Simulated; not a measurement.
# Ba: a listed cell, distorted in several ways

Aim: see how energy, forces, stress and gap of Ba answer to moves of single atoms, swapped elements, distortions that keep the symmetry. Nothing is relaxed unless a step says so.

Method: DFT PBEsol, scalar-relativistic, plane waves, PAW.

## (1) The structure to begin with

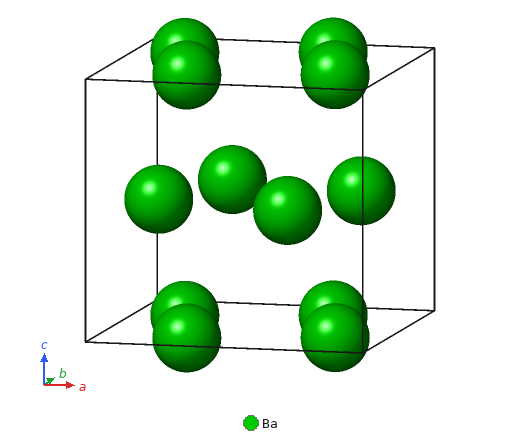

Start, viewed slightly off an axis; barium green. The cell drawn here is the conventional one.

Structure file:

```cif
data_structure
_symmetry_space_group_name_H-M 'I4/mcm'
_symmetry_Int_Tables_number 140
_cell_length_a 8.2624
_cell_length_b 8.2624
_cell_length_c 7.6735
_cell_angle_alpha 90.000
_cell_angle_beta 90.000
_cell_angle_gamma 90.000
_cell_volume 523.85
loop_
_atom_site_label
_atom_site_type_symbol
_atom_site_symmetry_multiplicity
_atom_site_Wyckoff_symbol
_atom_site_fract_x
_atom_site_fract_y
_atom_site_fract_z
_atom_site_occupancy
Ba1 Ba 8 h 0.18186 0.31814 0.50000 1
```

The structure comes from the Materials Project (structure only).

## (2) A change within the space group

Against the listed cell: strain xx, yy, zz, yz, xz, xy = +6.0, +6.0, +3.0, +0.0, +0.0, +0.0 %; atoms moved by 0.10 Å root mean square, at most 0.10 Å.

File input.yaml:

```yaml
crystal:
  lattice:
    - [-4.3771247712, 4.3771247712, 3.9500704825]
    - [4.3771247712, -4.3771247712, 3.9500704825]
    - [4.3771247712, 4.3771247712, -3.9500704825]
  atoms:
    - { symbol: Ba, position: [0.826700249, 0.673299751, 0.5] }
    - { symbol: Ba, position: [0.173299751, 0.326700249, 0.5] }
    - { symbol: Ba, position: [0.326700249, 0.826700249, 0.1534004981] }
    - { symbol: Ba, position: [0.673299751, 0.173299751, 0.8465995019] }
basis:
  ecutwfc: 420
kpoints:
  mp_grid: { grid: [8, 8, 8] }
hamiltonian:
  xc: pbesol
scf:
  occupations: { method: gaussian, width: 0.1 }
output:
  forces: true
  stress: true
  eigenvalues: true
```

On the command line:

```sh
> dft run input.yaml --threads 1 --pin off --max-ram 1331MiB --backend cpu --events-out ev --progress --plain --runs-dir out
```

Standard output, cut to the lines that bear on the results:

```text
Warning: RAYON_NUM_THREADS=1 ignored (pool sized by the plan → 1); use --threads N
[...]
Pseudopotentials: kind: paw
Pseudopotential: Ba, paw, valence charge 10, recommended cutoff 420 eV (normal), Ba.paw
Functional definition: PBEsol
[...]
Crystal: 4 atoms, lattice volume = 302.721 Å³
Basis set: ecut = 420 eV, 5937 PW (Γ), exchange–correlation on 100×100×100 points (8 copies of the dense FFT grid, shifted against one another)
Bands: 24, of which v1, the nominal top of the filled ones, is band 20 counted from 1 (19 counted from 0)
Symmetry: 16 space group operations
Space group: I4/mcm (ITA 140), of the structure as read, at distance tolerance 6.7e-5 Å
k-points: 59 of 512
[...]
SCF iter   1: F=—  HF=-23449.616296 eV  |F-HF|=—  |Δ(HF+E_count)|=         —  Δρ=2.62e-3  dr2=9.60e-2  ethr=1.77e-3  ⟨swp⟩=8.3  Hψ=7695  notcnv=0
[...]
SCF iter   7: F=-23449.599818 eV  HF=-23449.599818 eV  |F-HF|=1.18e-9  |Δ(HF+E_count)|=   9.07e-8  Δρ=1.87e-6  dr2=1.82e-8  ethr=2.50e-10  ⟨swp⟩=10.5  Hψ=8056  notcnv=0
[...]
SCF converged after 7 iterations
Free energy (F): -23449.599818 eV
[...]
E sigma→0 (E₀):  -23449.586813 eV
Entropy (-TS):   -0.026011 eV (-6.503 meV/atom)
Fermi energy:    4.461325 eV
[...]
--- Forces (eV/Å), atoms counted from 1 ---
  atom   1  Ba    -0.02904368     0.02904368    -0.00000000
  atom   2  Ba     0.02904368    -0.02904368     0.00000000
  atom   3  Ba     0.02904368     0.02904368    -0.00000000
  atom   4  Ba    -0.02904368    -0.02904368    -0.00000000
[...]
--- Stress (GPa, compression-positive) ---
       -1.192678      -0.000000      -0.000000
       -0.000000      -1.192678       0.000000
       -0.000000      -0.000000      -1.421455
  P = ⅓ Tr σ = -1.2689 GPa (-12.689 kbar)
--- Band table (eV; the first three rows and the last of 59) ---
  k-point 0: bands = ["-24.7509", "-24.7262", "-24.7112", "-24.7112", "-10.0334", "-9.9497", "-9.9497", "-9.9418", "-9.9418", "-9.9115", "-9.8938", "-9.7777", "-9.7752", "-9.7159", "-9.7159", "-9.7159", "1.8282", "4.2045", "4.2521", "4.4498", "4.6226", "4.6226", "5.0748", "5.5838"]
[...]
```

It took 20 s on 1 thread of an x86-64 CPU, shared host; peak memory 0.79 GiB.

## (3) One atom moved

The change: atom 3 (Ba) moved by 0.23 Å.

File input.yaml:

```yaml
crystal:
  lattice:
    - [-4.1311947479, 4.1311947479, 3.8367706453]
    - [4.1311947479, -4.1311947479, 3.8367706453]
    - [4.1311947479, 4.1311947479, -3.8367706453]
  atoms:
    - { symbol: Ba, position: [0.81814211, 0.68185789, 0.5] }
    - { symbol: Ba, position: [0.18185789, 0.31814211, 0.5] }
    - { symbol: Ba, position: [0.3474636438, 0.8474636438, 0.13628422] }
    - { symbol: Ba, position: [0.68185789, 0.18185789, 0.86371578] }
basis:
  ecutwfc: 420
kpoints:
  mp_grid: { grid: [8, 8, 8] }
hamiltonian:
  xc: pbesol
scf:
  occupations: { method: gaussian, width: 0.1 }
output:
  forces: true
  stress: true
  eigenvalues: true
```

On the command line:

```sh
> dft run input.yaml --threads 1 --pin off --max-ram 1331MiB --backend cpu --events-out ev --progress --plain --runs-dir out
```

Standard output, cut to the lines that bear on the results:

```text
Warning: RAYON_NUM_THREADS=1 ignored (pool sized by the plan → 1); use --threads N
[...]
[... 3 set-up lines as earlier in the session ...]
[...]
Crystal: 4 atoms, lattice volume = 261.925 Å³
Basis set: ecut = 420 eV, 5137 PW (Γ), exchange–correlation on 96×96×96 points (8 copies of the dense FFT grid, shifted against one another)
Bands: 24, of which v1, the nominal top of the filled ones, is band 20 counted from 1 (19 counted from 0)
Symmetry: 2 space group operations
Space group: Cm (ITA 8), of the structure as read, at distance tolerance 6.4e-5 Å
k-points: 150 of 512 (time reversal used)
[...]
SCF iter   1: F=—  HF=-23449.804320 eV  |F-HF|=—  |Δ(HF+E_count)|=         —  Δρ=2.15e-3  dr2=3.99e-2  ethr=1.77e-3  ⟨swp⟩=7.8  Hψ=19305  notcnv=0
[...]
SCF iter   7: F=-23449.796587 eV  HF=-23449.796587 eV  |F-HF|=8.66e-10  |Δ(HF+E_count)|=   3.68e-8  Δρ=1.83e-6  dr2=1.46e-8  ethr=2.50e-10  ⟨swp⟩=9.2  Hψ=20425  notcnv=0
[...]
SCF converged after 7 iterations
Free energy (F): -23449.796587 eV
[...]
E sigma→0 (E₀):  -23449.786566 eV
Entropy (-TS):   -0.020042 eV (-5.011 meV/atom)
Fermi energy:    5.433232 eV
[...]
--- Forces (eV/Å), atoms counted from 1 ---
  atom   1  Ba    -0.07768149     0.08262434     0.01017553
  atom   2  Ba     0.08262434    -0.07768149     0.01017553
  atom   3  Ba     0.09200952     0.09200952    -0.28924317
  atom   4  Ba    -0.09695247    -0.09695247     0.26889221
[...]
--- Stress (GPa, compression-positive) ---
       -0.747522       0.002614      -0.060158
        0.002614      -0.747522      -0.060158
       -0.060158      -0.060158      -0.816354
  P = ⅓ Tr σ = -0.7705 GPa (-7.705 kbar)
--- Band table (eV; the first three rows and the last of 150) ---
[... band rows left out ...]
[...]
```

It took 55 s on 1 thread of an x86-64 CPU, shared host; peak memory 1.1 GiB.

## (4) One element swapped, cell strained: Ba → Be, first probe

The change: Be takes all sites of Ba, and lengths are scaled by 0.668 as a first guess of the size; strain xx, yy, zz, yz, xz, xy = -1.0, -1.0, -7.0, +0.0, +0.0, +0.0 %; atoms moved by 0.03 Å root mean square, at most 0.03 Å.

File input.yaml:

```yaml
crystal:
  lattice:
    - [-2.7324614401, 2.7324614401, 2.3839666261]
    - [2.7324614401, -2.7324614401, 2.3839666261]
    - [2.7324614401, 2.7324614401, -2.3839666261]
  atoms:
    - { symbol: Be, position: [0.8207095517, 0.6792904483, 0.5] }
    - { symbol: Be, position: [0.1792904483, 0.3207095517, 0.5] }
    - { symbol: Be, position: [0.3207095517, 0.8207095517, 0.1414191034] }
    - { symbol: Be, position: [0.6792904483, 0.1792904483, 0.8585808966] }
basis:
  ecutwfc: 420
kpoints:
  mp_grid: { grid: [6, 6, 6] }
hamiltonian:
  xc: pbesol
scf:
  occupations: { method: gaussian, width: 0.1 }
output:
  forces: true
  stress: true
  eigenvalues: true
```

On the command line:

```sh
> dft run input.yaml --threads 1 --pin off --max-ram 1331MiB --backend cpu --events-out ev --progress --plain --runs-dir out
```

Standard output, cut to the lines that bear on the results:

```text
Warning: RAYON_NUM_THREADS=1 ignored (pool sized by the plan → 1); use --threads N
[...]
[... 1 set-up line as earlier in the session ...]
Pseudopotential: Be, paw, valence charge 2, recommended cutoff 420 eV (normal), Be.paw
[... 1 set-up line as earlier in the session ...]
[...]
Crystal: 4 atoms, lattice volume = 71.198 Å³
Basis set: ecut = 420 eV, 1391 PW (Γ), exchange–correlation on 64×64×64 points (8 copies of the dense FFT grid, shifted against one another)
Bands: 8, of which v1, the nominal top of the filled ones, is band 4 counted from 1 (3 counted from 0)
[... 1 set-up line as earlier in the session ...]
Space group: I4/mcm (ITA 140), of the structure as read, at distance tolerance 4.1e-5 Å
k-points: 30 of 216
[...]
SCF iter   1: F=—  HF=-355.989863 eV  |F-HF|=—  |Δ(HF+E_count)|=         —  Δρ=2.01e-3  dr2=3.73e-3  ethr=1.77e-3  ⟨swp⟩=4.8  Hψ=1723  notcnv=0
[...]
SCF iter   6: F=-355.988968 eV  HF=-355.988968 eV  |F-HF|=2.11e-11  |Δ(HF+E_count)|=   3.56e-9  Δρ=3.72e-7  dr2=7.11e-11  ethr=1.72e-10  ⟨swp⟩=2.3  Hψ=760  notcnv=0
[...]
SCF converged after 6 iterations
Free energy (F): -355.988968 eV
[...]
E sigma→0 (E₀):  -355.985760 eV
Entropy (-TS):   -0.006415 eV (-1.604 meV/atom)
Fermi energy:    1.963196 eV
[...]
--- Forces (eV/Å), atoms counted from 1 ---
  atom   1  Be    -0.30334152     0.30334152    -0.00000000
  atom   2  Be     0.30334152    -0.30334152     0.00000000
  atom   3  Be     0.30334152     0.30334152     0.00000000
  atom   4  Be    -0.30334152    -0.30334152     0.00000000
[...]
--- Stress (GPa, compression-positive) ---
      -21.178598       0.000000      -0.000000
        0.000000     -21.178598      -0.000000
       -0.000000      -0.000000     -24.914654
  P = ⅓ Tr σ = -22.4239 GPa (-224.239 kbar)
--- Band table (eV; the first three rows and the last of 30) ---
  k-point 0: bands = ["-5.0157", "2.4352", "2.7837", "2.7837", "3.3359", "3.3359", "4.6060", "4.7445"]
[...]
```

Wall time 0.91 s (1 thread of an x86-64 CPU, shared host); peak memory 0.44 GiB.

## (5) Substitution of an element, cell strained: Ba → Be

Edit input.yaml of step 4 so:

```diff
@@ -13,3 +13,3 @@
 kpoints:
-  mp_grid: { grid: [6, 6, 6] }
+  mp_grid: { grid: [12, 12, 12] }
 hamiltonian:
```

On the command line:

```sh
> dft run input.yaml --threads 1 --pin off --max-ram 1331MiB --backend cpu --events-out ev --progress --plain --runs-dir out
```

Standard output, cut to the lines that bear on the results:

```text
Warning: RAYON_NUM_THREADS=1 ignored (pool sized by the plan → 1); use --threads N
[...]
[... 3 set-up lines as earlier in the session ...]
[...]
Crystal: 4 atoms, lattice volume = 71.198 Å³
Basis set: ecut = 420 eV, 1391 PW (Γ), exchange–correlation on 64×64×64 points (8 copies of the dense FFT grid, shifted against one another)
Bands: 8, of which v1, the nominal top of the filled ones, is band 4 counted from 1 (3 counted from 0)
[... 2 set-up lines as earlier in the session ...]
k-points: 163 of 1728
[...]
SCF iter   1: F=—  HF=-355.987329 eV  |F-HF|=—  |Δ(HF+E_count)|=         —  Δρ=1.88e-3  dr2=3.22e-3  ethr=1.77e-3  ⟨swp⟩=4.7  Hψ=9307  notcnv=0
[...]
SCF iter   6: F=-355.986520 eV  HF=-355.986520 eV  |F-HF|=2.94e-11  |Δ(HF+E_count)|=   2.11e-9  Δρ=3.68e-7  dr2=5.80e-11  ethr=1.56e-10  ⟨swp⟩=1.9  Hψ=4007  notcnv=0
[...]
SCF converged after 6 iterations
Free energy (F): -355.986520 eV
[...]
E sigma→0 (E₀):  -355.983993 eV
Entropy (-TS):   -0.005055 eV (-1.264 meV/atom)
Fermi energy:    2.013616 eV
[...]
--- Forces (eV/Å), atoms counted from 1 ---
  atom   1  Be    -0.31058766     0.31058766    -0.00000000
  atom   2  Be     0.31058766    -0.31058766     0.00000000
  atom   3  Be     0.31058766     0.31058766    -0.00000000
  atom   4  Be    -0.31058766    -0.31058766    -0.00000000
[...]
--- Stress (GPa, compression-positive) ---
      -21.041580      -0.000000      -0.000000
       -0.000000     -21.041580       0.000000
       -0.000000       0.000000     -25.198820
  P = ⅓ Tr σ = -22.4273 GPa (-224.273 kbar)
--- Band table (eV; the first three rows and the last of 163) ---
  k-point 0: bands = ["-5.0166", "2.4330", "2.7828", "2.7828", "3.3325", "3.3325", "4.6076", "4.7442"]
[...]
```

Run time: 3.4 s. Hardware: 1 thread of an x86-64 CPU, shared host; peak memory 0.52 GiB.

(Part 1 of 2 ends here.)
